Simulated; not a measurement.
# CO (triplet): one geometry, many settings at distance O1–C2 = 1.196 Å

What do other methods and options give for CO (triplet) at this geometry, and how long do they take?

Program: an electronic-structure code, Gaussian basis. Level of theory: the settings change from run to run. These are calculated values, not measurements.

22 further runs of the same task are left out: 1 for a known fault of the program, 16 that didn't finish, 5 set aside as unsound or not needed. Runs told in other sessions of the task aren't counted.

## (1) What is computed

The geometry derives from a PBE0/def2-TZVP stationary point (not a proven minimum). One bond is set to the value named and the two fragments are kept rigid.

2 atoms, charge 0, spin multiplicity 3.

Atoms are counted from 1 here; the program's logs count them from 0.

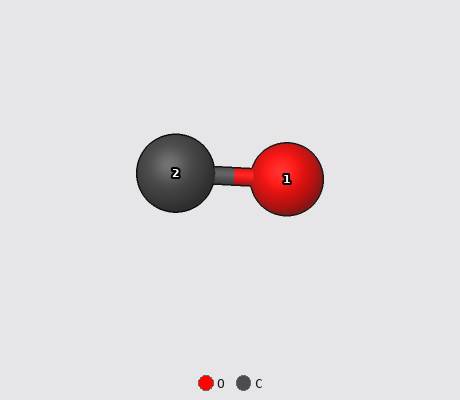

The structure; oxygen red, carbon dark grey; atoms are numbered from 1 in the order of the file.

## (2) CCSD on ROHF/6-31G

File in.yaml:

```yaml
crystal:
  periodic: [false, false, false]
  atoms:
    - {symbol: O, position_ang: [0.000000, 0.000000, 0.000000]}
    - {symbol: C, position_ang: [0.000000, 0.000000, 1.195530]}
basis:
  gaussian: {orbitals: 6-31G}
magnetization: {spin_polarized: false, initial_magnetization: 2}
correlation: {method: ccsd, electrons: all}
```

On the command line:

```bash
dft run in.yaml --threads 1 --pin off --events-out ev --progress --plain --max-ram 2393MiB
```

What it wrote, shortened:

```text
Functional definition: HF
  name "HF"
  cite "Fock, Z. Phys. 61, 126 (1930) doi:10.1007/BF01340294"
  parent pbe
[...]
203 factors; integrals over basis functions are off by at most 2.0e-4 eV
[...]
mean field -3060.83716266 eV, -112.4836910179 hartree, gradient 1.9e-6 eV, S^2 2.000000; 7 other end points of the search recorded, 0 dependent functions left out
[...]
determinant -3060.83716266 eV, -112.4836910179 hartree, with singles and doubles -3066.14484695 eV, -112.6787448177 hartree
determinant -3059.86291210 eV, -112.4478879702 hartree, with singles and doubles -3063.94998748 eV, -112.5980852199 hartree
determinant -3059.17756224 eV, -112.4227018271 hartree, with singles and doubles -3063.25960752 eV, -112.5727142245 hartree
reference -3060.83716266 eV, -112.4836910179 hartree; 8, 6 occupied and 10, 12 virtual orbitals, 203 factors
second order -5.10518126 eV of doubles, -0.07506135 eV of singles
cycle   1  -5.30907965 eV  change   -1.4e-3 eV  update   1.7e-3
[...]
cycle   9  -5.31144339 eV  change   -4.3e-6 eV  update   2.8e-6
WARN: the results are in doubt because among natural orbitals full CI differs from the method by -0.114 eV
Total energy: -3066.14860605 eV, -112.6788829621 hartree
In doubt: among natural orbitals full CI differs from the method by -0.114 eV
```

Run time: 0.69 s. Hardware: 1 thread of Arm Neoverse V1, shared host.

From the report: correlation -5.3114 eV; T1 0.030; largest double amplitude 0.12. Mind the lines of doubt at the end of the log.

## (3) CCSD/def2-SVP

Edit in.yaml of step 2 so:

```diff
@@ -6,4 +6,6 @@
 basis:
-  gaussian: {orbitals: 6-31G}
+  gaussian: {orbitals: def2-SVP}
 magnetization: {spin_polarized: false, initial_magnetization: 2}
+hamiltonian: {xc: {name: PBE0}}
 correlation: {method: ccsd, electrons: all}
+accuracy: high
```

Same command.

What it wrote, shortened:

```text
Functional definition: PBE0
  name "PBE0"
  cite "Adamo & Barone, J. Chem. Phys. 110, 6158 (1999) doi:10.1063/1.478522"
  cite "Perdew, Burke & Ernzerhof, Phys. Rev. Lett. 77, 3865 (1996) doi:10.1103/PhysRevLett.77.3865"
  parent pbe
[...]
531 factors; integrals over basis functions are off by at most 3.1e-9 eV
[...]
mean field -3071.73226789 eV, -112.8840787501 hartree, gradient 6.9e-8 eV, S^2 2.000000; 2 other end points of the search recorded, 0 dependent functions left out
[...]
reference -3059.47623484 eV, -112.4336778428 hartree; 8, 6 occupied and 20, 22 virtual orbitals, 531 factors
second order -7.81015799 eV of doubles, -0.35342394 eV of singles
cycle   1  -7.44128898 eV  change    7.1e-1 eV  update   1.1e-1
[...]
cycle  26  -7.88074205 eV  change   6.3e-10 eV  update   1.3e-9
Total energy: -3067.35697689 eV, -112.7232897714 hartree
```

Wall time 2.3 s (1 thread of Arm Neoverse V1, shared host).

From the report: correlation -7.8807 eV; T1 0.018; largest double amplitude 0.11. The orbitals are Kohn-Sham ones, so correlation energy and T1 don't compare with those on Hartree-Fock orbitals.

## (4) HF (ROHF)/6-31G

File in.yaml:

```yaml
crystal:
  periodic: [false, false, false]
  atoms:
    - {symbol: O, position_ang: [0.000000, 0.000000, 0.000000]}
    - {symbol: C, position_ang: [0.000000, 0.000000, 1.195530]}
basis:
  gaussian: {orbitals: 6-31G}
magnetization: {spin_polarized: false, initial_magnetization: 2}
hamiltonian: {xc: hf, pseudopotentials: {relativity: none}}
output: {orbitals: {seedname: orbitals}}
```

Same command.

What it wrote:

```text
Functional definition: HF
  name "HF"
  cite "Fock, Z. Phys. 61, 126 (1930) doi:10.1007/BF01340294"
  parent pbe
  exchange = exact_x
  correlation = 0
203 factors; integrals over basis functions are off by at most 2.0e-4 eV
mean field evaluation 1: about -3058.7902 eV, gradient 2.3e1 eV
mean field evaluation 2: about -3058.8012 eV, gradient 2.3e1 eV
mean field evaluation 4: about -3060.6015 eV, gradient 5.1e0 eV
mean field evaluation 8: about -3060.8345 eV, gradient 3.6e-1 eV
mean field evaluation 16: about -3059.8434 eV, gradient 1.9e0 eV
mean field evaluation 32: about -3060.7173 eV, gradient 3.4e0 eV
mean field -3060.83716266 eV, -112.4836910179 hartree, gradient 5.4e-5 eV, S^2 2.000000; 1 other end points of the search recorded, 0 dependent functions left out
reference -3060.83716266 eV, -112.4836910179 hartree; 8, 6 occupied and 10, 12 virtual orbitals, 203 factors
Total energy: -3060.83716266 eV, -112.4836910179 hartree
```

Wall time 0.12 s (1 thread of Arm Neoverse V1, shared host).

## (5) MRCISD+Q(12,8)/6-31G

Edit in.yaml of step 4 so:

```diff
@@ -8,3 +8,3 @@
 magnetization: {spin_polarized: false, initial_magnetization: 2}
-hamiltonian: {xc: hf, pseudopotentials: {relativity: none}}
-output: {orbitals: {seedname: orbitals}}
+hamiltonian: {pseudopotentials: {relativity: scalar}}
+correlation: {method: fic_mrcisd_q, electrons: all, active_space: {window: {electrons: 12, orbitals: 8}}}
```

Launched as before.

What it wrote, shortened:

```text
Functional definition: HF
  name "HF"
  cite "Fock, Z. Phys. 61, 126 (1930) doi:10.1007/BF01340294"
  parent pbe
[...]
203 factors; integrals over basis functions are off by at most 2.0e-4 eV
[...]
mean field -3062.55076337 eV, -112.5466646822 hartree, gradient 1.9e-6 eV, S^2 2.000000; 7 other end points of the search recorded, 0 dependent functions left out
reference -3062.55076337 eV, -112.5466646822 hartree; 8, 6 occupied and 10, 12 virtual orbitals, 203 factors
state -3064.44772308 eV, -112.6163766658 hartree
contracted CI cycle   1: correlation 0.00000000 eV, 0.0000000000 hartree, residual 1.84e1 eV
contracted CI cycle   2: correlation -3.24077006 eV, -0.1190961031 hartree, residual 3.90e0 eV
contracted CI cycle   3: correlation -3.40110184 eV, -0.1249881874 hartree, residual 1.06e0 eV
contracted CI cycle   4: correlation -3.41335079 eV, -0.1254383281 hartree, residual 2.60e-1 eV
contracted CI cycle   5: correlation -3.41396944 eV, -0.1254610628 hartree, residual 5.88e-2 eV
contracted CI cycle   6: correlation -3.41399844 eV, -0.1254621286 hartree, residual 1.08e-2 eV
contracted CI cycle   7: correlation -3.41399960 eV, -0.1254621711 hartree, residual 2.48e-3 eV
contracted CI cycle   8: correlation -3.41399965 eV, -0.1254621729 hartree, residual 5.77e-4 eV
state -3064.44772308 eV, -112.6163766658 hartree; corrected -3068.00845733 eV, -112.7472312361 hartree
WARN: 1 active orbitals are nearly empty or full. The corrections depend on them more than the energy does, and are more stable in an active space without them
Total energy: -3068.00845733 eV, -112.7472312361 hartree
Relativity: scalar
```

It took 1.4 s on 1 thread of Arm Neoverse V1, shared host.

From the report: 192 determinants; active occupations 2.00, 2.00, 1.98, 1.98, 1.89, 1.02, 1.01, 0.11. The report marks this result as in doubt.

## (6) CCSDT(Q) on ROHF/6-31G

File in.yaml:

```yaml
crystal:
  periodic: [false, false, false]
  atoms:
    - {symbol: O, position_ang: [0.000000, 0.000000, 0.000000]}
    - {symbol: C, position_ang: [0.000000, 0.000000, 1.195530]}
basis:
  gaussian: {orbitals: 6-31G}
magnetization: {spin_polarized: false, initial_magnetization: 2}
correlation: {method: ccsdt_q, electrons: outside_noble_gas}
scf: {lower_state_search: off}
output: {forces: true}
```

Same command.

What it wrote, shortened:

```text
Functional definition: HF
  name "HF"
  cite "Fock, Z. Phys. 61, 126 (1930) doi:10.1007/BF01340294"
  parent pbe
[...]
343 factors; integrals over basis functions are off by at most 3.2e-8 eV
[...]
mean field -3060.83737570 eV, -112.4836988471 hartree, gradient 1.9e-6 eV, S^2 2.000000; 0 other end points of the search recorded, 0 dependent functions left out
2 core orbitals not correlated: weight in the atoms' cores, before any rotation towards them, 1.000 or more for the frozen orbitals, at most 0.000 for the correlated occupied ones
reference -3060.83737570 eV, -112.4836988471 hartree; 6, 4 occupied and 10, 12 virtual orbitals, 343 factors
second order -5.04815094 eV of doubles, -0.07480019 eV of singles
cycle   1  -4.86019170 eV  change    2.7e-1 eV  update   1.1e-1
[...]
cycle  19  -5.46154382 eV  change   -3.8e-7 eV  update   2.6e-7
perturbative correction -0.02264679 eV, -0.0008322541 hartree
[...]
Total energy: -3066.32156631 eV, -112.6852391345 hartree
Atom 0 at     0.000000     0.000000     0.000000 Å, force    -0.000000    -0.000000    -5.310626 eV/Å
Atom 1 at     0.000000     0.000000     1.195530 Å, force    -0.000000    -0.000000     5.310626 eV/Å
Dipole moment:    -0.000000     0.000000     0.360638 e Å
Checks for a lower state left out: starts, cluster_reference, orbital_swaps, neighbouring_geometries, increment
```

Run time: 11 s. Hardware: 1 thread of Arm Neoverse V1, shared host.

From the report: correlation -5.4842 eV; T1 0.033; largest double amplitude 0.13.

## (7) CCSDT(Q)/B/cc-pVDZ

File in.yaml:

```yaml
crystal:
  periodic: [false, false, false]
  atoms:
    - {symbol: O, position_ang: [0.000000, 0.000000, 0.000000]}
    - {symbol: C, position_ang: [0.000000, 0.000000, 1.195530]}
basis:
  gaussian: {orbitals: cc-pVDZ}
magnetization: {spin_polarized: true, initial_magnetization: 2}
hamiltonian: {xc: {name: r2SCAN}, pseudopotentials: {relativity: none}}
correlation: {method: ccsdt_q_b, electrons: outside_noble_gas}
scf: {lower_state_search: off}
output: {forces: true}
```

Launched as before.

What it wrote, shortened:

```text
Functional definition: r2SCAN
  name "r2SCAN"
  cite "Furness, Kaplan, Ning, Perdew & Sun, J. Phys. Chem. Lett. 11, 8208 (2020) doi:10.1021/acs.jpclett.0c02405"
  cite "Furness, Kaplan, Ning, Perdew & Sun, J. Phys. Chem. Lett. 11, 9248 (2020) doi:10.1021/acs.jpclett.0c03077"
  parent r2scan
[...]
470 factors; integrals over basis functions are off by at most 1.4e-7 eV
[...]
mean field -3076.40024454 eV, -113.0556237279 hartree, gradient 1.9e-7 eV, S^2 2.017322; 0 other end points of the search recorded, 0 dependent functions left out
2 core orbitals not correlated: weight in the atoms' cores, before any rotation towards them, 1.000 or more for the frozen orbitals, at most 0.000 for the correlated occupied ones
reference -3062.37603362 eV, -112.5402434825 hartree; 6, 4 occupied and 20, 22 virtual orbitals, 470 factors
second order -7.62592398 eV of doubles, -0.25416263 eV of singles
cycle   1  -7.21835623 eV  change    6.5e-1 eV  update   1.2e-1
[...]
cycle  18  -7.95534337 eV  change   -4.7e-7 eV  update   8.0e-7
perturbative correction -0.03794847 eV, -0.0013945806 hartree
[...]
Total energy: -3070.36932546 eV, -112.8339915395 hartree
Atom 0 at     0.000000     0.000000     0.000000 Å, force     0.000000     0.000000    -2.630829 eV/Å
Atom 1 at     0.000000     0.000000     1.195530 Å, force    -0.000000    -0.000000     2.630829 eV/Å
Dipole moment:     0.000000    -0.000000     0.268703 e Å
Checks for a lower state left out: starts, cluster_reference, orbital_swaps, neighbouring_geometries, increment
```

Wall time 48 s (1 thread of Arm Neoverse V1, shared host); peak memory 0.53 GiB.

From the report: ⟨S²⟩ of the determinant 2.017 (pure triplet: 2.00); correlation -7.9933 eV; T1 0.008; largest double amplitude 0.12. The orbitals are Kohn-Sham ones, so correlation energy and T1 don't compare with those on Hartree-Fock orbitals.

## (8) The runs in one table

Where basis and cores are those of an earlier FCI/6-31G run (-3066.3226 eV), and the records show the same count of frozen orbitals and kind of state, the miss against it is given; a blank cell means that this couldn't be shown. † marks a result that the program doubts.

| level | correlated | functions | energy (eV) | from FCI (meV) | time |
| --- | --- | --- | --- | --- | --- |
| CCSD on ROHF/6-31G † | all | 18 | -3066.1486 |  | 0.69 s |
| CCSD/def2-SVP (on PBE0 orbitals) | all | 28 | -3067.3570 |  | 2.3 s |
| HF (ROHF)/6-31G |  | 18 | -3060.8372 |  | 0.12 s |
| MRCISD+Q(12,8)/6-31G (relativity set) † | all | 18 | -3068.0085 |  | 1.4 s |
| CCSDT(Q) on ROHF/6-31G | outside noble gas | 18 | -3066.3216 | 1.1 | 11 s |
| CCSDT(Q)/B/cc-pVDZ (on r2SCAN orbitals) | outside noble gas | 28 | -3070.3693 |  | 48 s |

## (9) Outcome

```
quantity                                          value
    runs                                              6
quickest                        HF (ROHF)/6-31G, 0.12 s
 slowest  CCSDT(Q)/B/cc-pVDZ (on r2SCAN orbitals), 48 s
```

In words: Total energies in different bases, with other cores or another treatment of relativity can't be set against each other. CCSDT(Q)/B/cc-pVDZ (on r2SCAN orbitals) took 396 times as long as HF (ROHF)/6-31G; the jobs differ in more than the method.
